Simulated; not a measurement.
# C2H5AlFNS: a spread of methods and bases

How do the results and run time of C2H5AlFNS respond when the settings are drawn wide?

Program: an electronic-structure code, Gaussian basis. Level of theory: the settings change from run to run. These are calculated values, not measurements.

## (1) The molecule

The geometry comes from an earlier relaxation with PBE0-D4 in a triple-zeta def2 set; it is a stationary point, not always the lowest conformer.

SMILES `CS[C]1(F)[NH][AlH]1`, 11 atoms, charge 0, spin multiplicity 1.

Atoms are counted from 1 here; the program's logs count them from 0.

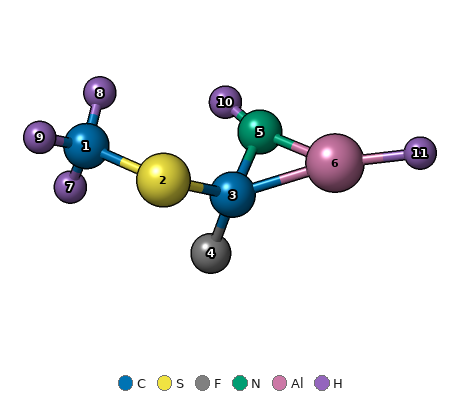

The geometry (carbon blue, sulfur yellow, fluorine grey, nitrogen teal, aluminium pink, hydrogen purple); atoms are numbered from 1 in the order of the file.

## (2) PBE0-DH/aug-pcseg-2

This run has relativity set to none, high accuracy.

File in.yaml:

```yaml
crystal:
  periodic: [false, false, false]
  atoms:
    - {symbol: C, position_ang: [-1.677997, 0.454863, -0.932167]}
    - {symbol: S, position_ang: [-1.137944, 0.473636, 0.788595]}
    - {symbol: C, position_ang: [0.324502, -0.534045, 0.708801]}
    - {symbol: F, position_ang: [-0.033371, -1.853068, 0.418007]}
    - {symbol: N, position_ang: [1.446664, -0.106279, -0.095940]}
    - {symbol: Al, position_ang: [1.993233, -0.069075, 1.550945]}
    - {symbol: H, position_ang: [-1.870559, -0.565679, -1.262441]}
    - {symbol: H, position_ang: [-0.944754, 0.932481, -1.585062]}
    - {symbol: H, position_ang: [-2.606150, 1.025108, -0.979389]}
    - {symbol: H, position_ang: [1.359337, 0.005806, -1.095018]}
    - {symbol: H, position_ang: [3.212540, 0.179151, 2.504270]}
basis:
  gaussian: {orbitals: aug-pcseg-2}
hamiltonian: {xc: {name: PBE0-DH}, pseudopotentials: {relativity: none}}
accuracy: high
output: {forces: true}
```

On the command line:

```bash
> dft run in.yaml --threads 4 --pin off --events-out ev --progress --plain --max-ram 10444MiB
```

Log:

```text
Functional definition: PBE0-DH
  name "PBE0-DH"
  cite "Brémond & Adamo, J. Chem. Phys. 135, 024106 (2011) doi:10.1063/1.3604569"
  cite "Perdew, Burke & Ernzerhof, Phys. Rev. Lett. 77, 3865 (1996) doi:10.1103/PhysRevLett.77.3865"
  parameter a = 1/2
  parameter c = 1/8
  exchange = (1 - a)*pbe_x + a*exact_x
  correlation = (1 - c)*pbe_c + c*(mp2_os + mp2_ss)
6121 factors; integrals over basis functions are off by at most 3.7e-9 eV
mean field evaluation 1: about -23768.3683 eV, gradient 6.5e1 eV
mean field evaluation 2: about -23768.4874 eV, gradient 6.5e1 eV
mean field evaluation 4: about -23777.0877 eV, gradient 1.3e1 eV
mean field evaluation 8: about -23777.4874 eV, gradient 1.5e0 eV
mean field evaluation 16: about -23777.4921 eV, gradient 4.1e-4 eV
mean field -23777.49209439 eV, -873.8067175057 hartree, gradient 2.7e-8 eV, S^2 0.000000; 0 other end points of the search recorded, 0 dependent functions left out
14 core orbitals not correlated: weight in the atoms' cores, before any rotation towards them, 1.000 or more for the frozen orbitals, at most 0.000 for the correlated occupied ones
reference -23777.49209855 eV, -873.8067176588 hartree; 17, 17 occupied and 368, 368 virtual orbitals, 6121 factors
second order -34.91334761 eV of doubles, -0.00000000 eV of singles
the calculation of the forces begins
Total energy: -23781.85626700 eV, -873.9670978912 hartree
Atom 0 at    -1.677997     0.454863    -0.932167 Å, force    -0.018435     0.004280    -0.046468 eV/Å
Atom 1 at    -1.137944     0.473636     0.788595 Å, force     0.061580    -0.083632    -0.158482 eV/Å
Atom 2 at     0.324502    -0.534045     0.708801 Å, force     0.050455    -0.084643    -0.012505 eV/Å
Atom 3 at    -0.033371    -1.853068     0.418007 Å, force     0.047218     0.228125     0.040692 eV/Å
Atom 4 at     1.446664    -0.106279    -0.095940 Å, force    -0.093370    -0.009491    -0.025684 eV/Å
Atom 5 at     1.993233    -0.069075     1.550945 Å, force    -0.017950    -0.014977    -0.127506 eV/Å
Atom 6 at    -1.870559    -0.565679    -1.262441 Å, force     0.028316     0.151420     0.056238 eV/Å
Atom 7 at    -0.944754     0.932481    -1.585062 Å, force    -0.104505    -0.073396     0.108753 eV/Å
Atom 8 at    -2.606150     1.025108    -0.979389 Å, force     0.131505    -0.081184     0.009490 eV/Å
Atom 9 at     1.359337     0.005806    -1.095018 Å, force     0.014320    -0.016958     0.209825 eV/Å
Atom 10 at     3.212540     0.179151     2.504270 Å, force    -0.099133    -0.019544    -0.054352 eV/Å
Dipole moment:     0.478296     0.289888    -0.041697 e Å
```

It took 2.5 min on 4 threads of Intel Xeon Platinum 8375C at 2.90GHz, shared host; peak memory 6.1 GiB.

Largest force 0.236 eV/Å, dipole 2.69 D.

## (3) B97M-V/def2-TZVPD

Set apart from the defaults: atoms shaken by 0.03 Å, high accuracy.

File in.yaml:

```yaml
crystal:
  periodic: [false, false, false]
  atoms:
    - {symbol: C, position_ang: [-1.727243, 0.441819, -0.914713]}
    - {symbol: S, position_ang: [-1.183633, 0.475517, 0.817889]}
    - {symbol: C, position_ang: [0.343281, -0.603114, 0.749537]}
    - {symbol: F, position_ang: [-0.068185, -1.877468, 0.470919]}
    - {symbol: N, position_ang: [1.415839, -0.107400, -0.082967]}
    - {symbol: Al, position_ang: [1.963931, 0.003512, 1.611907]}
    - {symbol: H, position_ang: [-1.867582, -0.595263, -1.294104]}
    - {symbol: H, position_ang: [-0.974985, 0.909875, -1.540527]}
    - {symbol: H, position_ang: [-2.598515, 1.030538, -0.964015]}
    - {symbol: H, position_ang: [1.377382, 0.000867, -1.086151]}
    - {symbol: H, position_ang: [3.187936, 0.225817, 2.481997]}
basis:
  gaussian: {orbitals: def2-TZVPD}
hamiltonian: {xc: {name: B97M-V}}
accuracy: high
output: {forces: true}
```

The command is unchanged.

Log:

```text
Functional definition: B97M-V
  name "B97M-V"
  cite "Mardirossian & Head-Gordon, J. Chem. Phys. 142, 074111 (2015) doi:10.1063/1.4907719"
  cite "Becke, J. Chem. Phys. 107, 8554 (1997) doi:10.1063/1.475007"
  cite "Vydrov & Van Voorhis, J. Chem. Phys. 133, 244103 (2010) doi:10.1063/1.3521275"
  # Of w^i u^j: cxij and so on, Table III.
  parameter cx00 = 1.000
  parameter cx01 = 1.308
  parameter cx02 = 1.901
  parameter cx10 = 0.416
  parameter cx11 = 3.070
  parameter css00 = 1.000
  parameter css02 = -1.855
  parameter css10 = -5.668
  parameter css32 = -20.497
  parameter css42 = -20.364
  parameter cos00 = 1.000
  parameter cos01 = 1.573
  parameter cos03 = -6.298
  parameter cos10 = 2.535
  parameter cos32 = -6.427
  parameter b = 6.0
  parameter c = 0.01
  gx(w, u) = cx00 + cx01*u + cx02*u^2 + (cx10 + cx11*u)*w
  gss(w, u) = css00 + css02*u^2 + css10*w + (css32*w^3 + css42*w^4)*u^2
  gos(w, u) = cos00 + cos01*u + cos03*u^3 + cos10*w + cos32*w^3*u^2
  exchange = spin_sum(e_x_unif_s*gx(b97_w, b97_u_x))
  correlation = spin_sum(e_c_pw_mod_same_spin*gss(b97_w, b97_u_same))
      + integral(e_c_pw_mod_opposite_spin*gos(b97_w_opposite, b97_u_opposite)) + vv10(b, c)
4712 factors; integrals over basis functions are off by at most 3.8e-9 eV
mean field evaluation 1: about -23776.5551 eV, gradient 8.1e1 eV
mean field evaluation 2: about -23677.7670 eV, gradient 1.8e2 eV
mean field evaluation 4: about -23790.0499 eV, gradient 2.1e1 eV
mean field evaluation 8: about -23791.1003 eV, gradient 9.6e-1 eV
mean field evaluation 16: about -23791.1008 eV, gradient 6.7e-4 eV
mean field -23791.10083631 eV, -874.3068295470 hartree, gradient 4.7e-8 eV, S^2 0.000000; 0 other end points of the search recorded, 0 dependent functions left out
the calculation of the forces begins
reference -23791.10084630 eV, -874.3068299143 hartree; 31, 31 occupied and 254, 254 virtual orbitals, 4712 factors
Total energy: -23791.10084630 eV, -874.3068299143 hartree
Atom 0 at    -1.727243     0.441819    -0.914713 Å, force     1.441092    -1.256726    -0.022684 eV/Å
Atom 1 at    -1.183633     0.475517     0.817889 Å, force     0.458127    -0.694860    -0.096394 eV/Å
Atom 2 at     0.343281    -0.603114     0.749537 Å, force    -0.845677     1.579001    -0.132034 eV/Å
Atom 3 at    -0.068185    -1.877468     0.470919 Å, force     0.134207    -0.431200    -0.221608 eV/Å
Atom 4 at     1.415839    -0.107400    -0.082967 Å, force     0.664950    -0.277910     1.257483 eV/Å
Atom 5 at     1.963931     0.003512     1.611907 Å, force    -0.828292    -0.352726    -1.559554 eV/Å
Atom 6 at    -1.867582    -0.595263    -1.294104 Å, force    -0.206239     0.823935     0.477884 eV/Å
Atom 7 at    -0.974985     0.909875    -1.540527 Å, force     0.095256     0.119028    -0.084352 eV/Å
Atom 8 at    -2.598515     1.030538    -0.964015 Å, force    -1.106506     0.399965    -0.136451 eV/Å
Atom 9 at     1.377382     0.000867    -1.086151 Å, force    -0.296182    -0.078292     0.119803 eV/Å
Atom 10 at     3.187936     0.225817     2.481997 Å, force     0.489264     0.169784     0.397906 eV/Å
Dipole moment:     0.493453     0.270581    -0.036811 e Å
```

Wall time 78 s (4 threads of Intel Xeon Platinum 8375C at 2.90GHz, shared host); peak memory 2.8 GiB.

Largest force 1.912 eV/Å, dipole 2.71 D.

## (4) wPBEh/6-31G

Options: charge +1, multiplicity 2, high accuracy.

File in.yaml:

```yaml
crystal:
  periodic: [false, false, false]
  atoms:
    - {symbol: C, position_ang: [-1.677997, 0.454863, -0.932167]}
    - {symbol: S, position_ang: [-1.137944, 0.473636, 0.788595]}
    - {symbol: C, position_ang: [0.324502, -0.534045, 0.708801]}
    - {symbol: F, position_ang: [-0.033371, -1.853068, 0.418007]}
    - {symbol: N, position_ang: [1.446664, -0.106279, -0.095940]}
    - {symbol: Al, position_ang: [1.993233, -0.069075, 1.550945]}
    - {symbol: H, position_ang: [-1.870559, -0.565679, -1.262441]}
    - {symbol: H, position_ang: [-0.944754, 0.932481, -1.585062]}
    - {symbol: H, position_ang: [-2.606150, 1.025108, -0.979389]}
    - {symbol: H, position_ang: [1.359337, 0.005806, -1.095018]}
    - {symbol: H, position_ang: [3.212540, 0.179151, 2.504270]}
basis:
  gaussian: {orbitals: 6-31G}
total_charge: 1
magnetization: {spin_polarized: true, initial_magnetization: 1}
hamiltonian: {xc: {name: wPBEh}}
accuracy: high
output: {forces: true}
```

Same command.

Log:

```text
Functional definition: wPBEh
  name "wPBEh"
  cite "Heyd, Scuseria & Ernzerhof, J. Chem. Phys. 118, 8207 (2003) doi:10.1063/1.1564060"
  cite "Krukau, Vydrov, Izmaylov & Scuseria, J. Chem. Phys. 125, 224106 (2006) doi:10.1063/1.2404663"
  cite "Heyd & Scuseria, J. Chem. Phys. 120, 7274 (2004) doi:10.1063/1.1668634"
  cite "Ernzerhof & Perdew, J. Chem. Phys. 109, 3313 (1998) doi:10.1063/1.476928"
  cite "Perdew, Burke & Ernzerhof, Phys. Rev. Lett. 77, 3865 (1996) doi:10.1103/PhysRevLett.77.3865"
  parent pbe
  parameter a = 0.25
  parameter omega = 0.11/bohr
  exchange = wpbe_x - a*pbe_x_sr(omega) + a*exact_x_sr(omega)
  correlation = pbe_c
1860 factors; integrals over basis functions are off by at most 5.1e-9 eV
138 factors; integrals over basis functions are off by at most 1.3e-9 eV
mean field evaluation 1: about -23752.2287 eV, gradient 6.0e1 eV
mean field evaluation 2: about -23686.7730 eV, gradient 1.2e2 eV
mean field evaluation 4: about -23766.8863 eV, gradient 1.7e1 eV
mean field evaluation 8: about -23768.4424 eV, gradient 7.8e-1 eV
mean field evaluation 16: about -23768.6833 eV, gradient 3.5e-2 eV
mean field evaluation 32: about -23768.6834 eV, gradient 2.5e-6 eV
mean field -23768.68336160 eV, -873.4830025466 hartree, gradient 1.7e-8 eV, S^2 0.757789; 3 other end points of the search recorded, 0 dependent functions left out
the calculation of the forces begins
reference -23768.68336592 eV, -873.4830027054 hartree; 31, 30 occupied and 41, 42 virtual orbitals, 1860 factors
Total energy: -23768.68336592 eV, -873.4830027054 hartree
Atom 0 at    -1.677997     0.454863    -0.932167 Å, force    -0.699338     0.370868    -1.051649 eV/Å
Atom 1 at    -1.137944     0.473636     0.788595 Å, force    -0.598866     0.809156     0.734279 eV/Å
Atom 2 at     0.324502    -0.534045     0.708801 Å, force     1.706568    -1.339202     0.245827 eV/Å
Atom 3 at    -0.033371    -1.853068     0.418007 Å, force    -0.560225    -0.564178    -0.123848 eV/Å
Atom 4 at     1.446664    -0.106279    -0.095940 Å, force    -2.263622     0.934060    -1.982966 eV/Å
Atom 5 at     1.993233    -0.069075     1.550945 Å, force     1.678059     0.183556     2.588839 eV/Å
Atom 6 at    -1.870559    -0.565679    -1.262441 Å, force     0.146702    -0.190674     0.068456 eV/Å
Atom 7 at    -0.944754     0.932481    -1.585062 Å, force    -0.005657     0.027449    -0.053917 eV/Å
Atom 8 at    -2.606150     1.025108    -0.979389 Å, force     0.001951     0.063665    -0.078008 eV/Å
Atom 9 at     1.359337     0.005806    -1.095018 Å, force     0.627142    -0.315562    -0.384286 eV/Å
Atom 10 at     3.212540     0.179151     2.504270 Å, force    -0.032714     0.020863     0.037272 eV/Å
Dipole moment:     0.220582     0.594479    -0.126757 e Å
```

Run time: 14 s. Hardware: 4 threads of Intel Xeon Platinum 8375C at 2.90GHz, shared host; peak memory 0.48 GiB.

Largest force 3.151 eV/Å, ⟨S²⟩ 0.758.

## (5) revPBE/x2c-TZVPPall

This run has charge +1, multiplicity 2, density fitting with def2-universal-jkfit, a grid of angular degree 23, D4 dispersion, high accuracy.

Edit in.yaml of step 4 so:

```diff
@@ -15,6 +15,6 @@
 basis:
-  gaussian: {orbitals: 6-31G}
+  gaussian: {orbitals: x2c-TZVPPall, fitting: {mean_field: def2-universal-jkfit}, final_grid: {core_spheres: 8, valence_spheres: 7, degree: 23}}
 total_charge: 1
 magnetization: {spin_polarized: true, initial_magnetization: 1}
-hamiltonian: {xc: {name: wPBEh}}
+hamiltonian: {xc: {name: revPBE}, dispersion: d4}
 accuracy: high
```

The command is unchanged.

Log:

```text
Functional definition: revPBE
  name "revPBE"
  cite "Zhang & Yang, Phys. Rev. Lett. 80, 890 (1998) doi:10.1103/PhysRevLett.80.890"
  cite "Perdew, Burke & Ernzerhof, Phys. Rev. Lett. 77, 3865 (1996) doi:10.1103/PhysRevLett.77.3865"
  parameter kappa = 1.245
  parameter beta = 0.06672455060314922
  exchange = pbe_x(kappa = kappa, mu = beta*pi^2/3)
  correlation = pbe_c(beta = beta)
650 factors; integrals over basis functions are off by at most 1.7e0 eV
mean field evaluation 1: about -23799.1574 eV, gradient 8.4e1 eV
mean field evaluation 2: about -23594.6859 eV, gradient 2.0e2 eV
mean field evaluation 4: about -23821.9574 eV, gradient 3.8e1 eV
mean field evaluation 8: about -23829.2203 eV, gradient 3.7e0 eV
mean field evaluation 16: about -23829.2971 eV, gradient 3.8e-3 eV
mean field evaluation 32: about -23827.8700 eV, gradient 1.3e1 eV
mean field -23829.29712876 eV, -875.7105174043 hartree, gradient 5.5e-8 eV, S^2 0.754029; 4 other end points of the search recorded, 0 dependent functions left out
the calculation of the forces begins
reference -23829.29713482 eV, -875.7105176270 hartree; 31, 30 occupied and 247, 248 virtual orbitals, 650 factors
Total energy: -23830.05759264 eV, -875.7384639365 hartree
Relativity: scalar
Atom 0 at    -1.677997     0.454863    -0.932167 Å, force    -0.191141     0.411671    -0.043619 eV/Å
Atom 1 at    -1.137944     0.473636     0.788595 Å, force    -0.088015     0.110860    -0.226273 eV/Å
Atom 2 at     0.324502    -0.534045     0.708801 Å, force     0.337633    -1.148036    -0.168713 eV/Å
Atom 3 at    -0.033371    -1.853068     0.418007 Å, force    -0.233660    -0.032323     0.061187 eV/Å
Atom 4 at     1.446664    -0.106279    -0.095940 Å, force    -1.312209     0.787285    -0.724141 eV/Å
Atom 5 at     1.993233    -0.069075     1.550945 Å, force     1.229819     0.273039     1.687226 eV/Å
Atom 6 at    -1.870559    -0.565679    -1.262441 Å, force     0.125694    -0.373076     0.087947 eV/Å
Atom 7 at    -0.944754     0.932481    -1.585062 Å, force     0.146346     0.106666    -0.102190 eV/Å
Atom 8 at    -2.606150     1.025108    -0.979389 Å, force    -0.168338     0.213197     0.032824 eV/Å
Atom 9 at     1.359337     0.005806    -1.095018 Å, force     0.223338    -0.348615    -0.617707 eV/Å
Atom 10 at     3.212540     0.179151     2.504270 Å, force    -0.069466    -0.000667     0.013458 eV/Å
Dipole moment:     0.241046     0.496313    -0.097028 e Å
```

It took 9.5 s on 4 threads of Intel Xeon Platinum 8375C at 2.90GHz, shared host; peak memory 0.52 GiB.

Largest force 2.106 eV/Å, ⟨S²⟩ 0.754.

## (6) r2SCAN50/def2-TZVPP

Options: charge -1, multiplicity 2, D3(BJ) with three-body dispersion.

Edit in.yaml of step 5 so:

```diff
@@ -15,7 +15,6 @@
 basis:
-  gaussian: {orbitals: x2c-TZVPPall, fitting: {mean_field: def2-universal-jkfit}, final_grid: {core_spheres: 8, valence_spheres: 7, degree: 23}}
-total_charge: 1
+  gaussian: {orbitals: def2-TZVPP}
+total_charge: -1
 magnetization: {spin_polarized: true, initial_magnetization: 1}
-hamiltonian: {xc: {name: revPBE}, dispersion: d4}
-accuracy: high
+hamiltonian: {xc: {name: r2SCAN50}, dispersion: d3bjatm}
 output: {forces: true}
```

The command is unchanged.

Log:

```text
Functional definition: r2SCAN50
  name "r2SCAN50"
  cite "Bursch, Neugebauer, Ehlert & Grimme, J. Chem. Phys. 156, 134105 (2022) doi:10.1063/5.0086040"
  cite "Furness, Kaplan, Ning, Perdew & Sun, J. Phys. Chem. Lett. 11, 8208 (2020) doi:10.1021/acs.jpclett.0c02405"
  cite "Furness, Kaplan, Ning, Perdew & Sun, J. Phys. Chem. Lett. 11, 9248 (2020) doi:10.1021/acs.jpclett.0c03077"
  parent r2scan
  parameter a = 0.5
  parameter k0 = 0.174
  parameter k1 = 0.065
  parameter a1 = 4.9479
  exchange = (1 - a)*r2scan_x(k0 = k0, k1 = k1, a1 = a1) + a*exact_x
  correlation = r2scan_c
1721 factors; their error is unknown
mean field evaluation 1: about -23784.7795 eV, gradient 3.1e1 eV
mean field evaluation 2: about -23783.9401 eV, gradient 3.5e1 eV
mean field evaluation 4: about -23789.1832 eV, gradient 1.6e0 eV
mean field evaluation 8: about -23789.3289 eV, gradient 4.7e-1 eV
mean field evaluation 16: about -23789.7420 eV, gradient 1.0e-2 eV
mean field -23789.74203658 eV, -874.2568945778 hartree, gradient 2.0e-5 eV, S^2 0.763477; 4 other end points of the search recorded, 0 dependent functions left out
the calculation of the forces begins
reference -23789.74204685 eV, -874.2568949555 hartree; 32, 31 occupied and 246, 247 virtual orbitals, 1721 factors
Total energy: -23789.84021500 eV, -874.2605025685 hartree
Atom 0 at    -1.677997     0.454863    -0.932167 Å, force    -0.178314     0.022912     0.015133 eV/Å
Atom 1 at    -1.137944     0.473636     0.788595 Å, force     0.167164    -0.229699    -0.465679 eV/Å
Atom 2 at     0.324502    -0.534045     0.708801 Å, force     0.946042     0.106844    -0.266403 eV/Å
Atom 3 at    -0.033371    -1.853068     0.418007 Å, force    -0.340383     0.132127    -0.153889 eV/Å
Atom 4 at     1.446664    -0.106279    -0.095940 Å, force    -1.267954    -0.287648    -1.212096 eV/Å
Atom 5 at     1.993233    -0.069075     1.550945 Å, force     0.628238     0.531598     1.322431 eV/Å
Atom 6 at    -1.870559    -0.565679    -1.262441 Å, force     0.077031     0.271279     0.038011 eV/Å
Atom 7 at    -0.944754     0.932481    -1.585062 Å, force    -0.158785    -0.169162     0.208758 eV/Å
Atom 8 at    -2.606150     1.025108    -0.979389 Å, force     0.206433    -0.147352    -0.066449 eV/Å
Atom 9 at     1.359337     0.005806    -1.095018 Å, force    -0.096562    -0.024897     0.567241 eV/Å
Atom 10 at     3.212540     0.179151     2.504270 Å, force     0.017089    -0.206002     0.012940 eV/Å
Dipole moment:    -0.963625     0.081144    -0.931856 e Å
```

Run time: 51 s. Hardware: 4 threads of Intel Xeon Platinum 8375C at 2.90GHz, shared host; peak memory 1.7 GiB.

Largest force 1.778 eV/Å, ⟨S²⟩ 0.763.

## (7) LC-wPBE/6-31G

This run has atoms shaken by 0.03 Å, a point charge of -1.00 e beside it.

File in.yaml:

```yaml
crystal:
  periodic: [false, false, false]
  atoms:
    - {symbol: C, position_ang: [-1.652125, 0.488506, -0.988886]}
    - {symbol: S, position_ang: [-1.113066, 0.480564, 0.827349]}
    - {symbol: C, position_ang: [0.287559, -0.543833, 0.723048]}
    - {symbol: F, position_ang: [-0.060827, -1.823144, 0.385101]}
    - {symbol: N, position_ang: [1.446565, -0.143547, -0.075125]}
    - {symbol: Al, position_ang: [1.999234, -0.064026, 1.544403]}
    - {symbol: H, position_ang: [-1.818285, -0.599059, -1.251523]}
    - {symbol: H, position_ang: [-0.926048, 0.930436, -1.574725]}
    - {symbol: H, position_ang: [-2.602126, 0.974268, -0.948833]}
    - {symbol: H, position_ang: [1.361414, -0.017727, -1.087058]}
    - {symbol: H, position_ang: [3.221438, 0.207880, 2.528374]}
basis:
  gaussian: {orbitals: 6-31G, point_charges: [{charge: -1.00, position_ang: [6.838, 0.669, 0.528]}]}
hamiltonian: {xc: {name: LC-wPBE}}
```

The command is unchanged.

Log:

```text
Functional definition: LC-wPBE
  name "LC-wPBE"
  cite "Vydrov & Scuseria, J. Chem. Phys. 125, 234109 (2006) doi:10.1063/1.2409292"
  cite "Heyd & Scuseria, J. Chem. Phys. 120, 7274 (2004) doi:10.1063/1.1668634"
  cite "Ernzerhof & Perdew, J. Chem. Phys. 109, 3313 (1998) doi:10.1063/1.476928"
  cite "Perdew, Burke & Ernzerhof, Phys. Rev. Lett. 77, 3865 (1996) doi:10.1103/PhysRevLett.77.3865"
  parent pbe
  parameter omega = 0.4/bohr
  exchange = pbe_x_sr(omega) + exact_x_lr(omega)
  correlation = pbe_c
899 factors; integrals over basis functions are off by at most 2.0e-4 eV
405 factors; integrals over basis functions are off by at most 1.5e-5 eV
mean field evaluation 1: about -23774.5156 eV, gradient 4.9e1 eV
mean field evaluation 2: about -23774.7041 eV, gradient 5.0e1 eV
mean field evaluation 4: about -23779.7645 eV, gradient 2.0e0 eV
mean field evaluation 8: about -23779.7530 eV, gradient 1.9e-1 eV
mean field evaluation 16: about -23779.7532 eV, gradient 2.0e-4 eV
mean field -23779.75315061 eV, -873.8898097892 hartree, gradient 3.9e-5 eV, S^2 0.000000; 0 other end points of the search recorded, 0 dependent functions left out
reference -23779.75315061 eV, -873.8898097894 hartree; 31, 31 occupied and 41, 41 virtual orbitals, 899 factors
Total energy: -23779.75315061 eV, -873.8898097894 hartree
```

Wall time 1.5 s (4 threads of Intel Xeon Platinum 8375C at 2.90GHz, shared host).

(Part 1 of 2 ends here.)
